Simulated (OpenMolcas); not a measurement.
**Tm³⁺ among point charges: CASSCF and CASPT2 levels and susceptibility**

Aim: the splitting of the states of Tm³⁺ in the field of 8 point charges, its lowest levels with spin-orbit coupling and its magnetic susceptibility.

Method: state-averaged CASSCF and CASPT2, spin-orbit coupling by RASSI with atomic mean-field integrals. Code: OpenMolcas 26.06.

**1. The system**

```
Species                           : Tm³⁺ (thulium, Z = 69, 66 electrons)
Basis                             : ANO-RCC-VTZP [8s7p5d3f2g1h], 104 functions
Scalar Hamiltonian                : DKH2, point nucleus
Inactive shells                   : 1s 2s 2p 3s 3p 3d 4s 4p 4d 5s 5p
Active space                      : 12 electrons in 7 orbitals (4f)
Some configurations of this space : 4f¹²
Orbitals                          : optimised for the highest spin of each parity, averaged over all roots
```

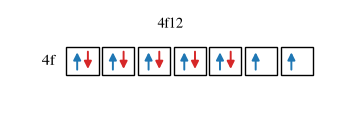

Outer shells as boxes.

The ion sits among 8 point charges of -0.5 e arranged as a hexagonal bipyramid (D6h), 2.51 Å from the ion, with the axial distance 2.610 Å.

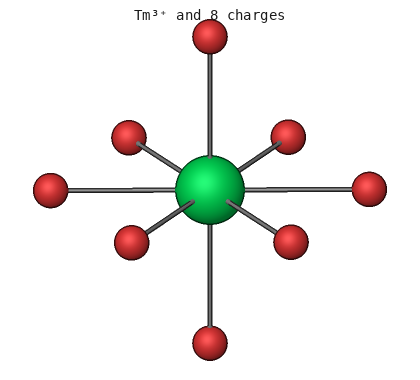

The ion and the point charges (red).

The work runs as a chain of OpenMolcas steps in one folder; each step below is one input file. Labels, J, g values, rates, χT and fits are worked out afterwards by a script from the matrices that RASSI stores. The input lists half of the charges; inversion (Group=XYZ) makes the rest.

**2. One- and two-electron integrals**

Contents of a.inp:

```
&GATEWAY
Coord
1

Tm 0.0 0.0 0.0
Basis=ANO-RCC-VTZP
Group=XYZ
NoMove
AngMom=0.0 0.0 0.0
AMFI
XField
4 Angstrom 0
2.510000 0.000000 0.000000 -0.500000
1.255000 2.173724 0.000000 -0.500000
1.255000 -2.173724 0.000000 -0.500000
0.000000 0.000000 2.610400 -0.500000
&SEWARD
```

Launch:

```sh
$ OMP_NUM_THREADS=1 MOLCAS_MEM=2252 MOLCAS_PROJECT=a pymolcas a.inp > a.log
```

Standard output:

```text
Basis set label: TM.ANO-RCC...8S7P5D3F2G1H.

      Electronic valence basis set:
      ------------------
      Associated Effective Charge  69.000000 au
      Associated Actual Charge     69.000000 au
      Nuclear Model: Point charge

      Shell  nPrim  nBasis  Cartesian Spherical Contaminant
         s      25       8        X
         p      22       7        X
         d      15       5                 X
         f      11       3                 X
         g       4       2                 X
         h       2       1                 X
                  Relativistic Douglas-Kroll-Hess integrals:
                    - DKH order of Hamiltonian: 2
                    - DKH order of Properties : 0
                  Atomic mean-field integrals
```

**3. CASSCF: triplets of even parity, 21 roots**

Contents of a.inp:

```
&RASSCF
FileOrb=start.orb
Symmetry=1
Spin=3
nActEl=12 0 0
Inactive=15 12
Ras2=0 7
CIRoot=21 21 1
SDav=21
CIMx=300
Iter=120 100
PrWF=0.3
OrbListing=Nothing
MaxOrb=0
>>> COPY $Project.JobIph JOB001
```

Launch:

```sh
$ OMP_NUM_THREADS=1 MOLCAS_MEM=2252 MOLCAS_PROJECT=a pymolcas a.inp > a.log
```

start.orb holds the contracted functions of the basis, ordered by shell, or the orbitals of the step before.

Standard output (excerpt; [...] marks lines left out):

```text
[...]
      Number of active orbitals                  7
[...]
      Spin quantum number                      1.0
[...]
      Active orbitals                            0   7
[...]
      Number of CSFs                            21
      Number of root(s) required                21
[...]
      Convergence after 19 iterations
[...]
      Natural orbitals and occupation numbers for root  1
      sym 2:   1.504605   1.495414   1.999981   2.000000   1.504605   1.999981   1.495414
      Natural orbitals and occupation numbers for root  2
      sym 2:   1.495414   1.504605   2.000000   1.999981   1.504605   1.999981   1.495414
      Natural orbitals and occupation numbers for root  3
      sym 2:   1.518488   2.000000   1.518488   1.999471   1.482041   1.999471   1.482041
::    RASSCF root number  1 Total energy: -13555.89605169
::    RASSCF root number  2 Total energy: -13555.89605169
::    RASSCF root number  3 Total energy: -13555.89564941
[...]
::    RASSCF root number 18 Total energy: -13555.85804800
::    RASSCF root number 19 Total energy: -13555.72578020
::    RASSCF root number 20 Total energy: -13555.72390985
::    RASSCF root number 21 Total energy: -13555.72390985
```

**4. CASSCF: singlets of even parity, 28 roots**

Contents of a.inp:

```
&RASSCF
FileOrb=start.orb
Symmetry=1
Spin=1
nActEl=12 0 0
Inactive=15 12
Ras2=0 7
CIRoot=28 28 1
SDav=28
CIMx=300
Iter=120 100
PrWF=0.3
OrbListing=Nothing
MaxOrb=0
CIOnly
>>> COPY $Project.JobIph JOB002
```

Launch:

```sh
$ OMP_NUM_THREADS=1 MOLCAS_MEM=2252 MOLCAS_PROJECT=a pymolcas a.inp > a.log
```

Standard output (excerpt; [...] marks lines left out):

```text
[...]
      Number of active orbitals                  7
[...]
      Spin quantum number                      0.0
[...]
      Active orbitals                            0   7
[...]
      Number of CSFs                            28
      Number of root(s) required                28
[...]
      Natural orbitals and occupation numbers for root  1
      sym 2:   2.000000   1.910667   1.910667   1.178666   1.910667   1.910667   1.178666
      Natural orbitals and occupation numbers for root  2
      sym 2:   1.178868   1.910566   1.910566   1.178868   1.910566   1.910566   2.000000
      Natural orbitals and occupation numbers for root  3
      sym 2:   1.919621   1.903296   1.157773   1.903250   1.908581   1.999926   1.207553
::    RASSCF root number  1 Total energy: -13555.85378856
::    RASSCF root number  2 Total energy: -13555.85371439
::    RASSCF root number  3 Total energy: -13555.85356352
[...]
::    RASSCF root number 25 Total energy: -13555.73779326
::    RASSCF root number 26 Total energy: -13555.73779326
::    RASSCF root number 27 Total energy: -13555.73773255
::    RASSCF root number 28 Total energy: -13555.51493465
```

CIOnly: the orbitals of an earlier block are kept, and only the CI is solved.

**5. RASSI: spin-orbit coupling between the states**

Contents of a.inp:

```
&RASSI
NrOfJobIphs=2 21 27
1 2 3 4 5 6 7 8 9 10 11 12 13 14 15 16 17 18 19 20 21
1 2 3 4 5 6 7 8 9 10 11 12 13 14 15 16 17 18 19 20 21 22 23 24 25 26 27
IphNames
JOB001
JOB002
EJob
SpinOrbit
DIPRint=1.0
SOCoupling=1000.0
Subsets=2
Property=9
'ANGMOM' 1 'ANGMOM' 2 'ANGMOM' 3 'MLTPL  1' 1 'MLTPL  1' 2 'MLTPL  1' 3
'AMFI' 1 'AMFI' 2 'AMFI' 3
SOProperty=3
'ANGMOM' 1 'ANGMOM' 2 'ANGMOM' 3
```

Standard output (excerpt; [...] marks lines left out):

```text
SPIN-FREE ENERGIES:
  (Shifted by EMIN (a.u.) =     -13555.8960516854)
 SF State       Relative EMIN(au)   Rel lowest level(eV)    D:o, cm**(-1)      L_eff
     1             0.0000000000        0.0000000000              0.0000         5.0
     2             0.0000000000        0.0000000000              0.0000         5.0
     3             0.0004022734        0.0109464156             88.2888         5.0
     4             0.0004022734        0.0109464156             88.2888         5.0
     5             0.0008895788        0.0242066711            195.2400         5.0
     6             0.0009577329        0.0260612402            210.1981         5.0
     7             0.0014117759        0.0384163804            309.8490         5.0
     8             0.0014117759        0.0384163804            309.8490         5.0
     9             0.0017485308        0.0475799472            383.7582         5.0
    10             0.0017485308        0.0475799472            383.7582         5.0
[...]
Eigenvalues of complex Hamiltonian:
   -----------------------------------
  (Shifted by EMIN (a.u.) =     -13555.8960516854)
 SO State       Relative EMIN(au)   Rel lowest level(eV)    D:o, cm**(-1)     J-value
     1            -0.0317512659        0.0000000000              0.0000         2.0
     2            -0.0317511884        0.0000021084              0.0170         2.0
     3            -0.0314055388        0.0094077139             75.8783         3.7
     4            -0.0314055388        0.0094077139             75.8783         3.7
     5            -0.0309821728        0.0209280901            168.7964         4.6
     6            -0.0309821728        0.0209280900            168.7964         4.6
     7            -0.0305851180        0.0317325008            255.9399         5.3
     8            -0.0305378230        0.0330194641            266.3199         5.3
     9            -0.0302119591        0.0418866727            337.8388         5.7
    10            -0.0302119591        0.0418866721            337.8388         5.7
    11            -0.0299836756        0.0480985833            387.9412         5.9
[...]
```

These steps: 12 s of run time, 1 thread, shared host.

States without spin-orbit coupling:

| state | degeneracy | E (cm-1) | free-ion L (%) |
| --- | --- | --- | --- |
| triplet | 2 | 0 | H (100) |
| triplet | 2 | 88 | H (100) |
| triplet | 1 | 195 | H (100) |
| triplet | 1 | 210 | H (100) |
| triplet | 2 | 310 | H (100) |
| triplet | 2 | 384 | H (100) |
| triplet | 1 | 410 | H (100) |
| triplet | 1 | 8173 | F (100) |
| triplet | 2 | 8185 | F (100) |
| triplet | 2 | 8228 | F (100) |
| triplet | 1 | 8334 | F (100) |
| triplet | 1 | 8341 | F (100) |
| singlet | 1 | 9276 | G (100) |
| singlet | 1 | 9292 | G (100) |
| singlet | 2 | 9325 | G (100) |
| singlet | 2 | 9343 | G (100) |
| singlet | 2 | 9390 | G (100) |
| singlet | 1 | 9417 | G (100) |
| singlet | 1 | 28285 | D (100) |
| singlet | 2 | 28434 | D (100) |
| singlet | 2 | 28641 | D (100) |
| singlet | 2 | 33985 | I (100) |
| singlet | 2 | 34280 | I (100) |
| singlet | 2 | 34481 | I (100) |

With spin-orbit coupling:

```csv
E (cm-1),Degeneracy,2S+1,J,abs mJ (%),g
0.0,2,3,6.00,6 (100),0.00 0.00 13.99
75.9,2,3,6.00,5 (100),0.00 0.00 11.65
168.8,2,3,6.00,4 (100),0.00 0.00 9.30
255.9,1,3,6.00,3 (100),
266.3,1,3,6.00,3 (100),
337.8,2,3,6.00,2 (100),0.00 0.00 4.64
387.9,2,3,6.00,1 (100),0.00 0.00 2.32
405.4,1,3,6.00,0 (100),
7003,1,3,4.00,3 (100),
7012,1,3,4.00,3 (100),
7014,2,3,4.00,2 (100),0.00 0.00 4.35
7039,2,3,4.00,1 (100),0.00 0.00 2.22
7051,1,3,4.00,0 (100),
7069,2,3,4.00,4 (100),0.00 0.00 8.73
8323,2,3,5.00,5 (100),0.00 0.00 10.34
8422,2,3,5.00,4 (100),0.00 0.00 8.32
8521,1,3,5.00,3 (100),
8525,1,3,5.00,3 (100),
8612,2,3,5.00,2 (100),0.00 0.00 4.15
8672,2,3,5.00,1 (100),0.00 0.00 2.07
8693,1,3,5.00,0 (100),
13423,2,3,4.00,4 (100),0.00 0.00 7.73
13475,1,3,4.00,3 (100),
13488,1,3,4.00,3 (100),
```

The table of states holds 24 of 31 computed; the rest, higher up, is left out. Principal g values are given for doublets only; a zero marks a field direction without first-order Zeeman splitting.

Powder χT (cm³ K/mol): 6.16 at 2 K, 6.21 at 5 K, 6.31 at 10 K, 6.49 at 20 K, 6.79 at 50 K, 6.96 at 100 K, 7.03 at 150 K, 7.07 at 200 K, 7.09 at 250 K, 7.11 at 300 K.

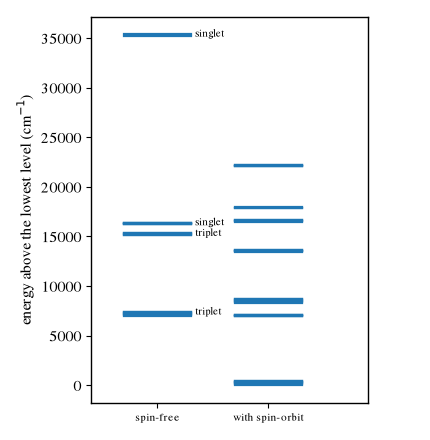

The states in the field without (left) and with (right) spin-orbit coupling.

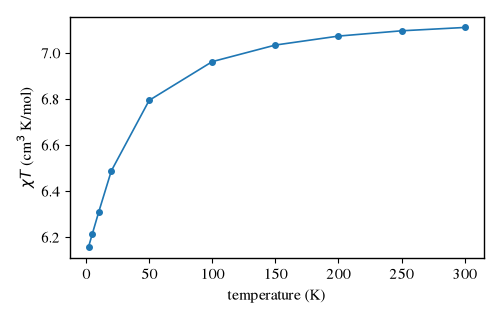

χT against temperature.

Stevens parameters of the J = 6 multiplet, 405 cm⁻¹ wide (cm⁻¹): B20 = -3.793e+00, B40 = 5.013e-03, B60 = -5.629e-07, B66 = -1.715e-04.

Orbitals of the lowest block (energies include the constant potential of the surroundings):

| shell | space | energy (hartree) | mean occupation | ⟨r²⟩ (bohr²) |
| --- | --- | --- | --- | --- |
| 1s | inactive | -2190.4635 | 2.000 | 0.000516 |
| 2s | inactive | -374.8964 | 2.000 | 0.00843 |
| 2p | inactive | -331.9243 | 6.000 | 0.00688 |
| 3s | inactive | -86.6563 | 2.000 | 0.0555 |
| 3p | inactive | -73.3054 | 6.000 | 0.0558 |
| 3d | inactive | -56.3140 | 10.000 | 0.0468 |
| 4s | inactive | -18.4190 | 2.000 | 0.280 |
| 4p | inactive | -13.9133 | 6.000 | 0.316 |
| 4d | inactive | -7.7105 | 10.000 | 0.380 |
| 4f | RAS2 |  | 12.000 | 0.682 |
| 5s | inactive | -2.6750 | 2.000 | 1.71 |
| 5p | inactive | -1.4849 | 6.000 | 2.30 |

[end of part 1 of 2]

Of two timed runs behind this, the shorter took 12 s of wall time and the longer 22 s, on one thread (processor not recorded).
